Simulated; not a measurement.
LiBe

```
Be Li
1.0
     2.81115    0.00000    0.00000
     0.00000    2.81115    0.00000
     0.00000    0.00000    2.81115
Be Li
1 1
Direct
  0.50000 0.50000 0.50000
  0.00000 0.00000 0.00000
```

Space group Pm-3m; a structure from a database of computed crystals, not necessarily the ambient phase.

The calculation used an electronic-structure code, Kohn-Sham DFT of a periodic cell, PBE, PseudoDojo standard.

The density is the valence pseudo-density of a pseudopotential calculation; it isn't the true density close to the nuclei.

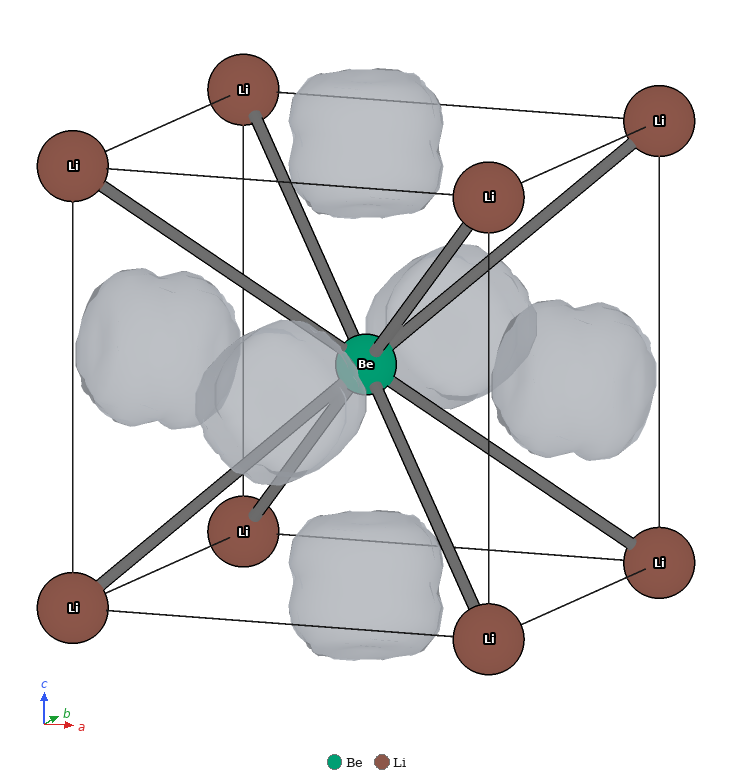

Figure 1. Isosurface of the ELF at 0.7 (grey), seen slightly off an axis. Only the valence region is drawn (cores and ρ < 0.01 e/Å³ removed). Sticks mark near contacts.

Question: Identify the bonds, lone pairs and shells in this picture.

Answer: The surface consists of three pockets between the atoms, centred on no nucleus (multi-centre or interstitial), counted in one cell of 2 atoms. Any copies at cell faces, edges or corners count once. Profiles from the grid: Li–Be (2.43 Å): the ELF is about 0.50 at the midpoint.

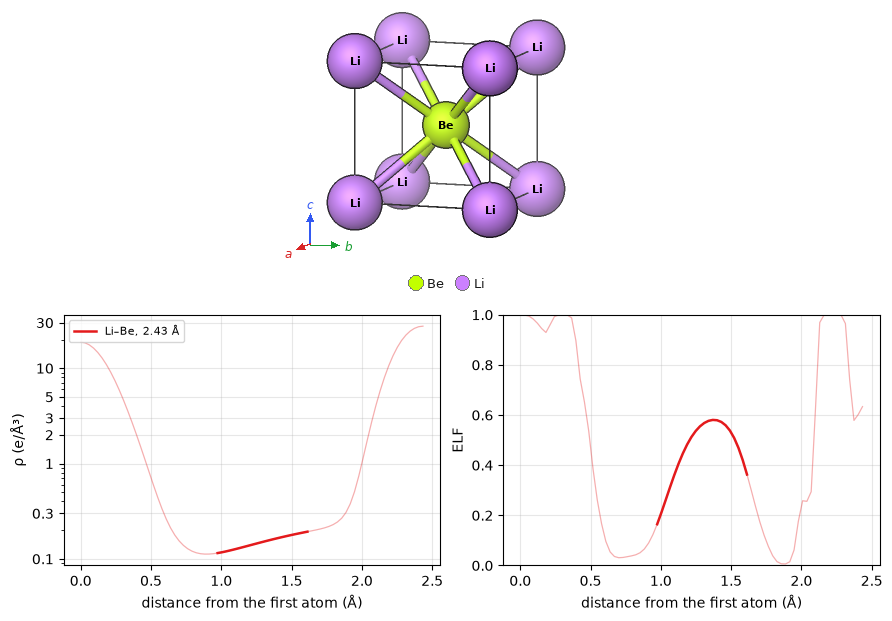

Figure 2. Valence pseudo-density and ELF along straight lines between neighbouring atoms. Thin, pale parts lie inside the atomic spheres. The structure is drawn too.

Question: What can be read from the curves?

Answer: Li–Be (2.43 Å): ρ is about 0.14 e/Å³ halfway; the ELF is about 0.50 at the midpoint.

Question: Does the calculation make it a metal, or give it a gap?

Answer: It is metallic or semimetallic at this level of theory: no gap opens.

The PBE band structure behind this (2 atoms in its input) needed 3.2 s on 2 threads of Arm Neoverse N1, with a peak memory of 0.28 GiB. Command: `dft run input.yaml --threads 2 --pin off --max-ram 5632MiB --backend cpu --events-out ev --progress --plain --runs-dir out`. The host was shared, and the program was a development build.
